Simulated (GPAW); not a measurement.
The S K edge of atom 3 in TlS (R-3m), with 3 Tl at 2.75 Å and 3 Tl at 3.16 Å (distorted octahedral, site symmetry 3m), was computed in 2 ways: excited-electron core hole (neutral cell) and no core hole. Program and functional: GPAW, LDA, without spin-orbit coupling, Gaussian full width 0.9 eV up to 4 eV, rising linearly to 3.5 eV at 25 eV; cells of 4 and 12 atoms (the run without a hole in the smaller).

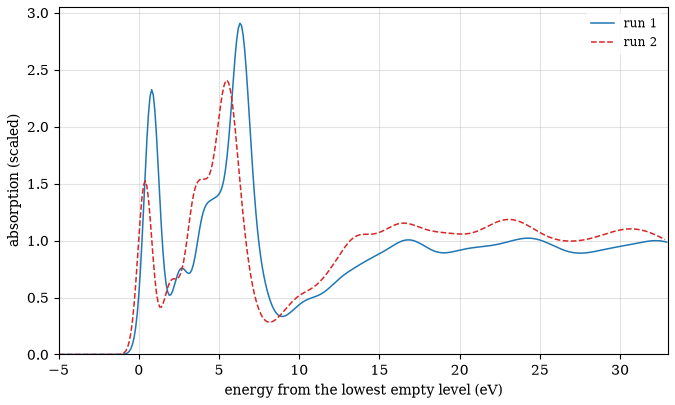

Each run is counted from its own lowest empty level or Fermi level and scaled to a mean of 1 over its first 20 eV.

Q: Which run is which?

Run 1: no core hole (area from −2 to 6 eV 7.7, main maxima 0.8 eV (2.32), 6.3 eV (2.91) and 16.8 eV (1.01)). Run 2: excited-electron core hole (neutral cell) (area from −2 to 6 eV 8.2, main maxima 0.4 eV (1.52), 5.5 eV (2.41), 16.5 eV (1.15) and 23.1 eV (1.19)). With each curve scaled to its own mean, the area from −2 to 6 eV with the hole is 8.2 against 7.7, and the centre of weight from −1 to 20 eV moves by +0.7 eV (first and strongest maxima below 20 eV: 0.8 eV (2.32), 6.3 eV (2.91) and 16.8 eV (1.01) without the hole, 0.4 eV (1.52), 5.5 eV (2.41) and 16.5 eV (1.15) with it); the shape changes all the same, by 40 % r.m.s.

Run times and hardware (GPAW, LDA, TlS, cutoff 430 eV), all on 4 MPI ranks of Arm Neoverse V2, shared host:

| run | atoms | k-mesh | spectrum's k-mesh | empty bands | core hole | wall time |
| --- | --- | --- | --- | --- | --- | --- |
| SCF | 4 | 7×7×7 | – | – | – | 64 s |
| core-level spectrum | 4 | 10×10×10 | 6×6×6 | 63 | – | 4.5 min |
| core-level spectrum | 12 | 3×3×3 | 4×4×3 | 183 | XCH | 6.7 min |

[Hosts, paths, dates, database ids (printed as entryN), source tags and the programs' standing remarks are cut or masked in the printed files.]

[Lists of maxima count a maximum above −3 eV only where it reaches 4 % of the highest in the window and stands out from its surroundings by 2 % of it (1.5 % where it reaches 55 %); shoulders and weaker maxima are passed over, and of the rest the first, up to two pre-edge ones and the few strongest are named.]
